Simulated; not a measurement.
# Geometry relaxation, with input and output: Ti3AlC2 (part 1 of 2)

- system: Ti3AlC2 (12 atoms in the cell)
- method: DFT, PBE, plane waves, PAW, no spin polarisation

The structure derives from an entry of the Crystallography Open Database.

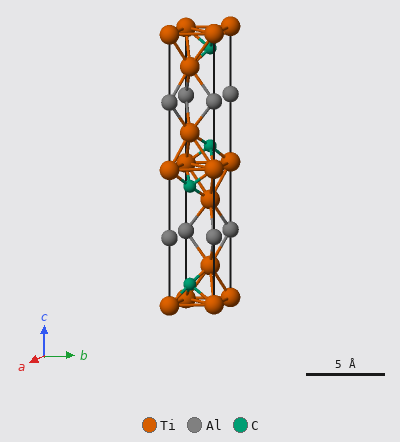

Fig. 1: The input geometry (ball-and-stick view of the cell of the calculation, seen slightly off an axis).

The input:
```yaml
crystal:
  lattice:
    - [2.921550812, 0.0, 0.0]
    - [-1.460775406, 2.5301372217, 0.0]
    - [0.0, 0.0, 17.8649734079]
  atoms:
    - { symbol: Ti, position: [0.0, 0.0, 0.0] }
    - { symbol: Ti, position: [0.0, 0.0, 0.5] }
    - { symbol: Ti, position: [0.3333333333, 0.6666666667, 0.1282767493] }
    - { symbol: Ti, position: [0.6666666667, 0.3333333333, 0.6282767493] }
    - { symbol: Ti, position: [0.3333333333, 0.6666666667, 0.3717232507] }
    - { symbol: Ti, position: [0.6666666667, 0.3333333333, 0.8717232507] }
    - { symbol: Al, position: [0.0, 0.0, 0.25] }
    - { symbol: Al, position: [0.0, 0.0, 0.75] }
    - { symbol: C, position: [0.3333333333, 0.6666666667, 0.5695777782] }
    - { symbol: C, position: [0.6666666667, 0.3333333333, 0.0695777782] }
    - { symbol: C, position: [0.3333333333, 0.6666666667, 0.9304222218] }
    - { symbol: C, position: [0.6666666667, 0.3333333333, 0.4304222218] }
basis:
  ecutwfc: 240.0
kpoints:
  mp_grid: { grid: [15, 15, 2] }
hamiltonian:
  xc: pbe
scf:
  occupations: { method: fermi_dirac, width: 0.15 }
output:
  forces: true
  stress: true
  eigenvalues: true
  write_density: true
  write_potential: true
  elf: true
  volumetric_format: npy
relax:
  adjacent_minimum: "off"
  f_tol: 0.01
  max_steps: 30
  cell: { stress_tol: 0.1, fix: [volume] }
```

Run as:
```bash
dft run input.yaml --threads 1 --pin off --max-ram 2560MiB --backend cpu --events-out ev --progress --plain --runs-dir out
```

What the program printed:
```
Warning: basis.ecutwfc = 240 eV is below the records' recommended 420 eV, and the density's cutoff is lower with it unless basis.ecutrho_ratio is high enough to keep the records' density cutoff: compare with a run at a higher cutoff
band count auto-derived: 61 (N_el = 94.0; filled up to band 47; 59 by the electrons, moments and atoms)
Engine: dft, x86_64-unknown-linux-gnu
Pseudopotentials: kind: paw
Pseudopotential: Ti, paw, valence charge 12, recommended cutoff 420 eV (normal), Ti.paw
Pseudopotential: Al, paw, valence charge 3, recommended cutoff 420 eV (normal), Al.paw
Pseudopotential: C, paw, valence charge 4, recommended cutoff 420 eV (normal), C.paw
Functional definition: PBE
  parameter kappa = 0.804
  parameter beta = 0.06672455060314922
  exchange = pbe_x(kappa = kappa, mu = beta*pi^2/3)
  correlation = pbe_c(beta = beta)
Crystal: 12 atoms, lattice volume = 132.057 Å³
Basis set: ecut = 240 eV, 1125 PW (Γ), exchange–correlation on 30×30×192 points (8 copies of the dense FFT grid, shifted against one another)
Bands: 61, of which v1, the nominal top of the filled ones, is band 47 counted from 1 (46 counted from 0)
Symmetry: 24 space group operations
Space group: P63/mmc (ITA 194), of the structure as read, at distance tolerance 5.1e-5 Å
k-points: 54 of 450
Non-local potential: Ti, projectors of the file, l = 0: 3, l = 1: 2, l = 2: 3, l = 3: 1
Non-local potential: Al, projectors of the file, l = 0: 2, l = 1: 2, l = 2: 1
Non-local potential: C, projectors of the file, l = 0: 2, l = 1: 2, l = 2: 1
PAW form: soft (Blöchl's): semilocal exchange-correlation on the pseudo side does not see the compensation charge
PAW one-centre angular grid: Ti, 590 points (default); XC on 64 Gauss nodes
PAW one-centre angular grid: Al, 110 points (default); XC on 64 Gauss nodes
PAW one-centre angular grid: C, 110 points (default); XC on 64 Gauss nodes
Initial density: superposition of atomic densities (neutral atoms: chi_scale 0, normalization atom), corrected by the library's trained network
Initial wavefunctions: pseudopotential atomic-orbital guess
Functional: x = pbe(κ = 0.804, μ = 0.2195149727645171), c = pbe(β = 0.06672455060314922)
SCF iter   1: F=—  HF=-17073.758672 eV  |F-HF|=—  |Δ(HF+E_count)|=         —  Δρ=3.14e-2  dr2=6.49e-1  ethr=1.77e-3  ⟨swp⟩=5.5  Hψ=13055  notcnv=0  defer=1
preconditioner: auto → Kerker (q_TF=auto, 2.578 Å⁻¹)  [metal: Δε(μ)=0.037 eV  Ē_g=6.821 eV  σ=0.150 eV  W_gap=0.06  n_scr=32 (ndim 8)  ℏωp=21.9 eV  f_vac=0.000  D(μ)=3.40/eV (n_scr^D=12)]
SCF iter   2: F=—  HF=-17073.395342 eV  |F-HF|=—  |Δ(HF+E_count)|=   3.63e-1  Δρ=1.28e-2  dr2=9.45e-2  ethr=6.90e-4  ⟨swp⟩=2.5  Hψ=6661  notcnv=0
SCF iter   3: F=—  HF=-17073.374983 eV  |F-HF|=—  |Δ(HF+E_count)|=   2.04e-2  Δρ=3.22e-3  dr2=9.46e-3  ethr=1.01e-4  ⟨swp⟩=2.0  Hψ=6588  notcnv=0
SCF iter   4: F=—  HF=-17073.374742 eV  |F-HF|=—  |Δ(HF+E_count)|=   2.42e-4  Δρ=6.00e-4  dr2=3.12e-4  ethr=1.01e-5  ⟨swp⟩=2.0  Hψ=4308  notcnv=0
SCF iter   5: F=—  HF=-17073.374705 eV  |F-HF|=—  |Δ(HF+E_count)|=   3.60e-5  Δρ=8.90e-5  dr2=3.62e-5  ethr=3.32e-7  ⟨swp⟩=2.0  Hψ=4329  notcnv=0
SCF iter   6: F=—  HF=-17073.374478 eV  |F-HF|=—  |Δ(HF+E_count)|=   2.27e-4  Δρ=3.96e-5  dr2=7.18e-6  ethr=3.85e-8  ⟨swp⟩=2.0  Hψ=4319  notcnv=0
SCF iter   7: F=—  HF=-17073.374477 eV  |F-HF|=—  |Δ(HF+E_count)|=   1.03e-6  Δρ=5.92e-6  dr2=1.05e-7  ethr=7.64e-9  ⟨swp⟩=2.0  Hψ=4233  notcnv=0
SCF iter   8: F=-17073.374477 eV  HF=-17073.374477 eV  |F-HF|=6.68e-9  |Δ(HF+E_count)|=   1.99e-8  Δρ=2.06e-6  dr2=8.77e-9  ethr=1.06e-10  ⟨swp⟩=8.6  Hψ=16960  notcnv=0
SCF 1 converged in 8 iterations: F = -17073.374477 eV  dr2 = 8.77e-9
  greatest PAW one-centre occupation: 1.034 electrons in one spin orbital (limit 2), on the Ti atom at site 1 (counted from 0), in its partial waves of l = 1
relax step   1: F+E_penalty+E_count = -17073.37447699 eV  Δ(F+E_penalty+E_count) = +0.000e0 eV  max|allowed force component| = 5.366e-1 eV/Å  Δτ_max = 0.0000 Å  P = +30.319 GPa  Ω = 132.057 Å³  fix = [volume]  reactions: volume +30.319 GPa  (8 SCF iters, dr2 threshold 1.00e-7 eV, accepted)
Basis set: ecut = 240 eV, 1137 PW (Γ), exchange–correlation on 30×30×192 points (8 copies of the dense FFT grid, shifted against one another)
Initial density: handed on by an earlier stage of this run
Initial wavefunctions: those handed on with the density
iter 1 solved again at ethr=2.42e-4 eV; its pass at ethr=3.10e-3 eV (dr2=2.27e-1 eV) is discarded
SCF iter   1: F=—  HF=-17073.395512 eV  |F-HF|=—  |Δ(HF+E_count)|=         —  Δρ=6.51e-3  dr2=2.37e-1  ethr=2.42e-4  ⟨swp⟩=1.0  Hψ=15080  notcnv=0
preconditioner: auto → Kerker (q_TF=auto, 2.578 Å⁻¹)  [metal: Δε(μ)=0.014 eV  Ē_g=6.613 eV  σ=0.150 eV  W_gap=0.02  n_scr=44 (ndim 8)  ℏωp=21.9 eV  f_vac=0.000  D(μ)=3.56/eV (n_scr^D=12)]
SCF iter   2: F=—  HF=-17073.382714 eV  |F-HF|=—  |Δ(HF+E_count)|=   1.28e-2  Δρ=3.35e-3  dr2=9.25e-2  ethr=2.42e-4  ⟨swp⟩=1.0  Hψ=3294  notcnv=0
SCF iter   3: F=—  HF=-17073.375172 eV  |F-HF|=—  |Δ(HF+E_count)|=   7.54e-3  Δρ=1.40e-3  dr2=7.82e-3  ethr=9.84e-5  ⟨swp⟩=1.1  Hψ=3301  notcnv=0
SCF iter   4: F=—  HF=-17073.374140 eV  |F-HF|=—  |Δ(HF+E_count)|=   1.03e-3  Δρ=3.77e-4  dr2=1.05e-3  ethr=8.32e-6  ⟨swp⟩=2.0  Hψ=3845  notcnv=0
SCF iter   5: F=—  HF=-17073.373986 eV  |F-HF|=—  |Δ(HF+E_count)|=   1.53e-4  Δρ=1.36e-4  dr2=2.81e-5  ethr=1.12e-6  ⟨swp⟩=2.0  Hψ=4067  notcnv=0
SCF iter   6: F=—  HF=-17073.373981 eV  |F-HF|=—  |Δ(HF+E_count)|=   4.82e-6  Δρ=2.87e-5  dr2=4.34e-6  ethr=2.99e-8  ⟨swp⟩=2.0  Hψ=4351  notcnv=0
SCF iter   7: F=-17073.373981 eV  HF=-17073.373981 eV  |F-HF|=1.85e-7  |Δ(HF+E_count)|=   4.32e-7  Δρ=6.68e-6  dr2=2.12e-7  ethr=1.28e-9  ⟨swp⟩=11.0  Hψ=19985  notcnv=0
SCF 2 converged in 7 iterations: F = -17073.373981 eV  dr2 = 2.12e-7
  greatest PAW one-centre occupation: 1.035 electrons in one spin orbital (limit 2), on the Ti atom at site 5 (counted from 0), in its partial waves of l = 1
relax step   2: F+E_penalty+E_count = -17073.37398062 eV  Δ(F+E_penalty+E_count) = +4.964e-4 eV  max|allowed force component| = 7.490e-2 eV/Å  Δτ_max = 0.0335 Å  P = +28.101 GPa  Ω = 132.057 Å³  fix = [volume]  (7 SCF iters, dr2 threshold 1.20e-6 eV, rejected (line search))
iter 1 solved again at ethr=6.85e-6 eV; its pass at ethr=3.10e-3 eV (dr2=6.44e-3 eV) is discarded
SCF iter   1: F=—  HF=-17073.405678 eV  |F-HF|=—  |Δ(HF+E_count)|=         —  Δρ=1.76e-3  dr2=6.31e-3  ethr=6.85e-6  ⟨swp⟩=1.7  Hψ=14801  notcnv=0
preconditioner: auto → Kerker (q_TF=auto, 2.578 Å⁻¹)  [metal: Δε(μ)=0.028 eV  Ē_g=6.653 eV  σ=0.150 eV  W_gap=0.05  n_scr=44 (ndim 8)  ℏωp=21.9 eV  f_vac=0.000  D(μ)=3.71/eV (n_scr^D=12)]
SCF iter   2: F=—  HF=-17073.405169 eV  |F-HF|=—  |Δ(HF+E_count)|=   5.09e-4  Δρ=8.84e-4  dr2=1.91e-3  ethr=6.72e-6  ⟨swp⟩=1.4  Hψ=3349  notcnv=0
SCF iter   3: F=—  HF=-17073.404997 eV  |F-HF|=—  |Δ(HF+E_count)|=   1.72e-4  Δρ=1.74e-4  dr2=7.44e-5  ethr=2.03e-6  ⟨swp⟩=1.8  Hψ=3651  notcnv=0
SCF iter   4: F=—  HF=-17073.404937 eV  |F-HF|=—  |Δ(HF+E_count)|=   6.05e-5  Δρ=5.51e-5  dr2=5.61e-6  ethr=7.91e-8  ⟨swp⟩=2.0  Hψ=4238  notcnv=0
SCF iter   5: F=—  HF=-17073.404935 eV  |F-HF|=—  |Δ(HF+E_count)|=   1.68e-6  Δρ=1.33e-5  dr2=2.91e-7  ethr=5.97e-9  ⟨swp⟩=2.2  Hψ=4637  notcnv=0
SCF iter   6: F=—  HF=-17073.404935 eV  |F-HF|=—  |Δ(HF+E_count)|=   5.13e-8  Δρ=3.27e-6  dr2=1.96e-8  ethr=3.10e-10  ⟨swp⟩=2.0  Hψ=4269  notcnv=0
SCF iter   7: F=—  HF=-17073.404935 eV  |F-HF|=—  |Δ(HF+E_count)|=   2.34e-9  Δρ=6.44e-7  dr2=7.06e-10  ethr=2.09e-11  ⟨swp⟩=2.1  Hψ=4173  notcnv=0
SCF iter   8: F=-17073.404935 eV  HF=-17073.404935 eV  |F-HF|=2.55e-11  |Δ(HF+E_count)|=  6.91e-11  Δρ=1.68e-7  dr2=4.30e-11  ethr=1.00e-12  ⟨swp⟩=6.9  Hψ=13477  notcnv=0
the search or the solves at the SCF's close seem to have found levels that the self-consistency loop had missed (the run counts 1). By its estimate they hold under 1e-12 electrons; where the run keeps them, the occupations were computed again with them
SCF 3 converged in 8 iterations: F = -17073.404935 eV  dr2 = 4.30e-11
  greatest PAW one-centre occupation: 1.034 electrons in one spin orbital (limit 2), on the Ti atom at site 4 (counted from 0), in its partial waves of l = 1
relax step   3: F+E_penalty+E_count = -17073.40493515 eV  Δ(F+E_penalty+E_count) = -3.046e-2 eV  max|allowed force component| = 5.188e-2 eV/Å  Δτ_max = 0.0251 Å  P = +28.670 GPa  Ω = 132.057 Å³  fix = [volume]  reactions: volume +28.670 GPa  (8 SCF iters, accepted)
iter 1 solved again at ethr=5.81e-7 eV; its pass at ethr=3.10e-3 eV (dr2=5.46e-4 eV) is discarded
SCF iter   1: F=—  HF=-17073.405353 eV  |F-HF|=—  |Δ(HF+E_count)|=         —  Δρ=4.43e-4  dr2=5.87e-4  ethr=5.81e-7  ⟨swp⟩=2.1  Hψ=13050  notcnv=0
preconditioner: auto → Kerker (q_TF=auto, 2.578 Å⁻¹)  [metal: Δε(μ)=0.033 eV  Ē_g=6.646 eV  σ=0.150 eV  W_gap=0.05  n_scr=44 (ndim 8)  ℏωp=21.9 eV  f_vac=0.000  D(μ)=3.70/eV (n_scr^D=12)]
SCF iter   2: F=—  HF=-17073.405263 eV  |F-HF|=—  |Δ(HF+E_count)|=   9.01e-5  Δρ=2.36e-4  dr2=1.81e-4  ethr=5.81e-7  ⟨swp⟩=1.0  Hψ=3294  notcnv=0
SCF iter   3: F=—  HF=-17073.405239 eV  |F-HF|=—  |Δ(HF+E_count)|=   2.44e-5  Δρ=2.70e-5  dr2=1.27e-6  ethr=1.92e-7  ⟨swp⟩=2.0  Hψ=3962  notcnv=0
iter 4 did not close the SCF: its close was put off for the readings that it lacked (scf_convergence_deferred on its scf_iter line)
SCF iter   4: F=-17073.405239 eV  HF=-17073.405239 eV  |F-HF|=5.83e-8  |Δ(HF+E_count)|=   2.11e-7  Δρ=5.58e-6  dr2=8.20e-8  ethr=1.35e-9  ⟨swp⟩=2.0  Hψ=4306  notcnv=0
iter 5 did not close the SCF: its close was put off for the readings that it lacked (scf_convergence_deferred on its scf_iter line)
SCF iter   5: F=-17073.405239 eV  HF=-17073.405239 eV  |F-HF|=1.76e-8  |Δ(HF+E_count)|=   1.27e-8  Δρ=1.74e-6  dr2=1.96e-8  ethr=8.72e-11  ⟨swp⟩=2.1  Hψ=4535  notcnv=0
SCF iter   6: F=-17073.405239 eV  HF=-17073.405239 eV  |F-HF|=1.82e-9  |Δ(HF+E_count)|=   1.69e-9  Δρ=5.38e-7  dr2=2.03e-9  ethr=2.09e-11  ⟨swp⟩=5.3  Hψ=14479  notcnv=0
SCF 4 converged in 6 iterations: F = -17073.405239 eV  dr2 = 2.03e-9
relax step   4: F+E_penalty+E_count = -17073.40523874 eV  Δ(F+E_penalty+E_count) = -3.036e-4 eV  max|allowed force component| = 2.618e-2 eV/Å  Δτ_max = 0.0031 Å  P = +28.629 GPa  Ω = 132.057 Å³  energy of the carried Pulay correction = -2.643e-14 eV  fix = [volume]  reactions: volume +28.629 GPa  (6 SCF iters, dr2 threshold 6.92e-7 eV, accepted)
iter 1 solved again at ethr=3.45e-7 eV; its pass at ethr=3.10e-3 eV (dr2=3.24e-4 eV) is discarded
SCF iter   1: F=—  HF=-17073.405475 eV  |F-HF|=—  |Δ(HF+E_count)|=         —  Δρ=2.29e-4  dr2=3.29e-4  ethr=3.45e-7  ⟨swp⟩=1.2  Hψ=11835  notcnv=0
preconditioner: auto → Kerker (q_TF=auto, 2.578 Å⁻¹)  [metal: Δε(μ)=0.032 eV  Ē_g=6.645 eV  σ=0.150 eV  W_gap=0.05  n_scr=44 (ndim 8)  ℏωp=21.9 eV  f_vac=0.000  D(μ)=3.70/eV (n_scr^D=12)]
SCF iter   2: F=—  HF=-17073.405477 eV  |F-HF|=—  |Δ(HF+E_count)|=   1.39e-6  Δρ=1.25e-4  dr2=1.23e-4  ethr=3.45e-7  ⟨swp⟩=1.0  Hψ=3294  notcnv=0
SCF iter   3: F=—  HF=-17073.405403 eV  |F-HF|=—  |Δ(HF+E_count)|=   7.39e-5  Δρ=2.48e-5  dr2=3.86e-6  ethr=1.31e-7  ⟨swp⟩=1.9  Hψ=3588  notcnv=0
SCF iter   4: F=—  HF=-17073.405402 eV  |F-HF|=—  |Δ(HF+E_count)|=   4.62e-7  Δρ=1.32e-5  dr2=5.81e-7  ethr=4.11e-9  ⟨swp⟩=2.0  Hψ=4126  notcnv=0
iter 5 did not close the SCF: its close was put off for the readings that it lacked (scf_convergence_deferred on its scf_iter line)
SCF iter   5: F=-17073.405402 eV  HF=-17073.405402 eV  |F-HF|=3.12e-8  |Δ(HF+E_count)|=   9.41e-8  Δρ=2.92e-6  dr2=3.71e-8  ethr=6.18e-10  ⟨swp⟩=2.0  Hψ=4333  notcnv=0
SCF iter   6: F=-17073.405402 eV  HF=-17073.405402 eV  |F-HF|=1.68e-9  |Δ(HF+E_count)|=   5.29e-9  Δρ=8.97e-7  dr2=2.19e-9  ethr=3.95e-11  ⟨swp⟩=5.3  Hψ=15357  notcnv=0
SCF 5 converged in 6 iterations: F = -17073.405402 eV  dr2 = 2.19e-9
  greatest PAW one-centre occupation: 1.034 electrons in one spin orbital (limit 2), on the Ti atom at site 5 (counted from 0), in its partial waves of l = 1
relax step   5: F+E_penalty+E_count = -17073.40540238 eV  Δ(F+E_penalty+E_count) = -1.636e-4 eV  max|allowed force component| = 2.429e-4 eV/Å  Δτ_max = 0.0013 Å  P = +28.605 GPa  Ω = 132.057 Å³  energy of the carried Pulay correction = -6.168e-14 eV  fix = [volume]  reactions: volume +28.605 GPa  (6 SCF iters, dr2 threshold 2.70e-7 eV, accepted)
Basis set: ecut = 240 eV, 1125 PW (Γ), exchange–correlation on 30×30×180 points (8 copies of the dense FFT grid, shifted against one another)
Initial wavefunctions: pseudopotential atomic-orbital guess (no wavefunctions were taken with the density)
iter 1 solved again at ethr=5.85e-8 eV; its pass at ethr=3.10e-3 eV (dr2=5.50e-5 eV) is discarded
SCF iter   1: F=—  HF=-17073.379104 eV  |F-HF|=—  |Δ(HF+E_count)|=         —  Δρ=3.09e-4  dr2=3.20e-5  ethr=5.85e-8  ⟨swp⟩=3.0  Hψ=20316  notcnv=0
preconditioner: auto → Kerker (q_TF=auto, 2.578 Å⁻¹)  [metal: Δε(μ)=0.030 eV  Ē_g=6.645 eV  σ=0.150 eV  W_gap=0.05  n_scr=44 (ndim 8)  ℏωp=21.9 eV  f_vac=0.000  D(μ)=3.70/eV (n_scr^D=12)]
SCF iter   2: F=—  HF=-17073.379818 eV  |F-HF|=—  |Δ(HF+E_count)|=   7.13e-4  Δρ=1.72e-4  dr2=9.89e-6  ethr=3.40e-8  ⟨swp⟩=2.0  Hψ=4258  notcnv=0
SCF iter   3: F=—  HF=-17073.379818 eV  |F-HF|=—  |Δ(HF+E_count)|=   9.27e-7  Δρ=1.61e-5  dr2=2.22e-7  ethr=1.05e-8  ⟨swp⟩=2.6  Hψ=4503  notcnv=0
SCF iter   4: F=—  HF=-17073.379818 eV  |F-HF|=—  |Δ(HF+E_count)|=   6.35e-7  Δρ=4.51e-6  dr2=4.44e-8  ethr=2.36e-10  ⟨swp⟩=2.3  Hψ=4023  notcnv=0
SCF iter   5: F=—  HF=-17073.379818 eV  |F-HF|=—  |Δ(HF+E_count)|=  8.19e-10  Δρ=8.44e-7  dr2=2.95e-9  ethr=4.73e-11  ⟨swp⟩=1.9  Hψ=3710  notcnv=0
SCF iter   6: F=-17073.379818 eV  HF=-17073.379818 eV  |F-HF|=8.73e-11  |Δ(HF+E_count)|=  4.58e-10  Δρ=2.15e-7  dr2=1.13e-10  ethr=1.00e-12  ⟨swp⟩=7.1  Hψ=14276  notcnv=0
SCF 6 converged in 6 iterations: F = -17073.379818 eV  dr2 = 1.13e-10
relax step   6: F+E_penalty+E_count = -17073.37981781 eV  Δ(F+E_penalty+E_count) = +2.558e-2 eV  max|allowed force component| = 2.057e-2 eV/Å  Δτ_max = 0.0000 Å  P = +28.388 GPa  Ω = 132.057 Å³  fix = [volume]  reactions: volume +28.388 GPa  stress off target by 1.87e-1 GPa on what of the cell is left free  SCF on the basis re-selected at this cell (its energy is not comparable with the rows above)  (6 SCF iters)
basis re-selected at this cell: Δ(F+E_penalty+E_count) = +2.558e-2 eV, ΔP = -0.216 GPa vs the last step (what re-selecting the basis moved, of the pressure what is left beyond the Pulay correction that the steps carried, after the strain that the cell walked since its last selection, with what the two solves' SCF thresholds leave and, on support functions, any second-order correction that the steps lacked; it is no measure of the basis error at this ecutwfc). The dense FFT grid was sized anew with the basis: this SCF ran on 15×15×90 points, the steps before it on 15×15×96, so part of this shift can come from that change (see relax.cell in the input reference). This SCF's stress stands 1.87e-1 GPa from its target on what of the cell is left free (relax.cell.stress_tol is 1.00e-1 GPa) and its largest allowed force component is 2.06e-2 eV/Å (relax.f_tol is 1.00e-2 eV/Å): not within both, so this SCF does not close the relaxation
iter 1 solved again at ethr=3.96e-7 eV; its pass at ethr=3.10e-3 eV (dr2=3.72e-4 eV) is discarded
SCF iter   1: F=—  HF=-17073.378720 eV  |F-HF|=—  |Δ(HF+E_count)|=         —  Δρ=1.94e-4  dr2=3.53e-4  ethr=3.96e-7  ⟨swp⟩=1.0  Hψ=11939  notcnv=0
preconditioner: auto → Kerker (q_TF=auto, 2.578 Å⁻¹)  [metal: Δε(μ)=0.028 eV  Ē_g=6.643 eV  σ=0.150 eV  W_gap=0.05  n_scr=44 (ndim 8)  ℏωp=21.9 eV  f_vac=0.000  D(μ)=3.70/eV (n_scr^D=12)]
SCF iter   2: F=—  HF=-17073.378712 eV  |F-HF|=—  |Δ(HF+E_count)|=   7.98e-6  Δρ=1.14e-4  dr2=1.63e-4  ethr=3.75e-7  ⟨swp⟩=1.0  Hψ=3294  notcnv=0
SCF iter   3: F=—  HF=-17073.378694 eV  |F-HF|=—  |Δ(HF+E_count)|=   1.79e-5  Δρ=3.05e-5  dr2=3.08e-6  ethr=1.73e-7  ⟨swp⟩=1.8  Hψ=3465  notcnv=0
SCF iter   4: F=—  HF=-17073.379393 eV  |F-HF|=—  |Δ(HF+E_count)|=   6.98e-4  Δρ=2.95e-5  dr2=1.52e-6  ethr=3.28e-9  ⟨swp⟩=2.8  Hψ=6015  notcnv=0
SCF iter   5: F=—  HF=-17073.379392 eV  |F-HF|=—  |Δ(HF+E_count)|=   1.95e-7  Δρ=1.41e-5  dr2=3.03e-7  ethr=1.62e-9  ⟨swp⟩=2.0  Hψ=3766  notcnv=0
SCF iter   6: F=—  HF=-17073.379392 eV  |F-HF|=—  |Δ(HF+E_count)|=   1.72e-8  Δρ=1.03e-5  dr2=1.70e-7  ethr=9.31e-11  ⟨swp⟩=8.3  Hψ=17024  notcnv=0
SCF iter   7: F=-17073.379392 eV  HF=-17073.379392 eV  |F-HF|=1.94e-8  |Δ(HF+E_count)|=   2.30e-8  Δρ=3.89e-6  dr2=2.48e-8  ethr=9.31e-11  ⟨swp⟩=5.6  Hψ=15268  notcnv=0
SCF 7 converged in 7 iterations: F = -17073.379392 eV  dr2 = 2.48e-8
  greatest PAW one-centre occupation: 1.034 electrons in one spin orbital (limit 2), on the Ti atom at site 0 (counted from 0), in its partial waves of l = 1
relax step   7: F+E_penalty+E_count = -17073.37939237 eV  Δ(F+E_penalty+E_count) = +4.254e-4 eV  max|allowed force component| = 3.211e-4 eV/Å  Δτ_max = 0.0009 Å  P = +28.331 GPa  Ω = 132.057 Å³  energy of the carried Pulay correction = -4.890e-4 eV  fix = [volume]  reactions: volume +28.331 GPa  (7 SCF iters, dr2 threshold 8.75e-8 eV, accepted)
iter 1 solved again at ethr=4.37e-8 eV; its pass at ethr=3.10e-3 eV (dr2=4.11e-5 eV) is discarded
SCF iter   1: F=—  HF=-17073.386588 eV  |F-HF|=—  |Δ(HF+E_count)|=         —  Δρ=3.41e-5  dr2=8.17e-7  ethr=4.37e-8  ⟨swp⟩=3.1  Hψ=20448  notcnv=0
preconditioner: auto → Kerker (q_TF=auto, 2.578 Å⁻¹)  [metal: Δε(μ)=0.029 eV  Ē_g=6.644 eV  σ=0.150 eV  W_gap=0.05  n_scr=44 (ndim 8)  ℏωp=21.9 eV  f_vac=0.000  D(μ)=3.70/eV (n_scr^D=12)]
SCF iter   2: F=—  HF=-17073.387292 eV  |F-HF|=—  |Δ(HF+E_count)|=   7.04e-4  Δρ=1.49e-5  dr2=1.14e-7  ethr=8.69e-10  ⟨swp⟩=2.4  Hψ=6049  notcnv=0
SCF iter   3: F=—  HF=-17073.387292 eV  |F-HF|=—  |Δ(HF+E_count)|=   1.94e-8  Δρ=5.31e-6  dr2=1.84e-8  ethr=1.21e-10  ⟨swp⟩=2.7  Hψ=5597  notcnv=0
SCF iter   4: F=—  HF=-17073.387292 eV  |F-HF|=—  |Δ(HF+E_count)|=   5.70e-9  Δρ=9.88e-7  dr2=1.10e-9  ethr=1.95e-11  ⟨swp⟩=2.2  Hψ=4028  notcnv=0
iter 5 did not close the SCF: its close was put off for the readings that it lacked (scf_convergence_deferred on its scf_iter line)
SCF iter   5: F=-17073.387292 eV  HF=-17073.387292 eV  |F-HF|=7.64e-11  |Δ(HF+E_count)|=  1.46e-10  Δρ=2.29e-7  dr2=1.33e-10  ethr=1.17e-12  ⟨swp⟩=2.3  Hψ=4154  notcnv=0
SCF iter   6: F=-17073.387292 eV  HF=-17073.387292 eV  |F-HF|=1.09e-11  |Δ(HF+E_count)|=  1.46e-11  Δρ=4.71e-8  dr2=1.14e-11  ethr=1.00e-12  ⟨swp⟩=4.7  Hψ=13070  notcnv=0
SCF 8 converged in 6 iterations: F = -17073.387292 eV  dr2 = 1.14e-11
relax step   8: F+E_penalty+E_count = -17073.38729184 eV  Δ(F+E_penalty+E_count) = -7.899e-3 eV  max|allowed force component| = 9.135e-4 eV/Å  Δτ_max = 0.0000 Å  P = +28.319 GPa  Ω = 132.057 Å³  fix = [volume]  reactions: volume +28.319 GPa  stress off target by 6.42e-2 GPa on what of the cell is left free  SCF on the basis re-selected at this cell (its energy is not comparable with the rows above)  (6 SCF iters)
```

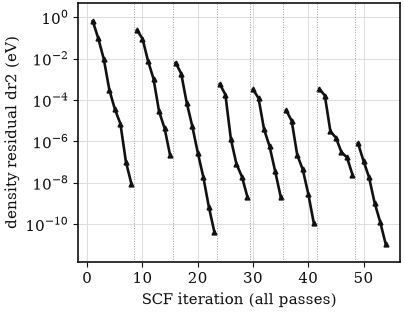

Fig. 2: Convergence of the self-consistent field: density residual dr2 against the SCF iteration. The dotted lines part the SCF passes of the relaxation: geometry steps, rejected trials and re-solves on a re-selected basis. The 8 passes take 6 to 8 iterations each, 54 in all.

Cost: the PBE fixed-volume relaxation behind this (12 atoms in its input) took 2.4 min of wall time on one thread of Intel Xeon Platinum 8259CL (Skylake/Cascade Lake), with a peak memory of 0.61 GiB. The host was shared, so the time is rough. The program was a development build.
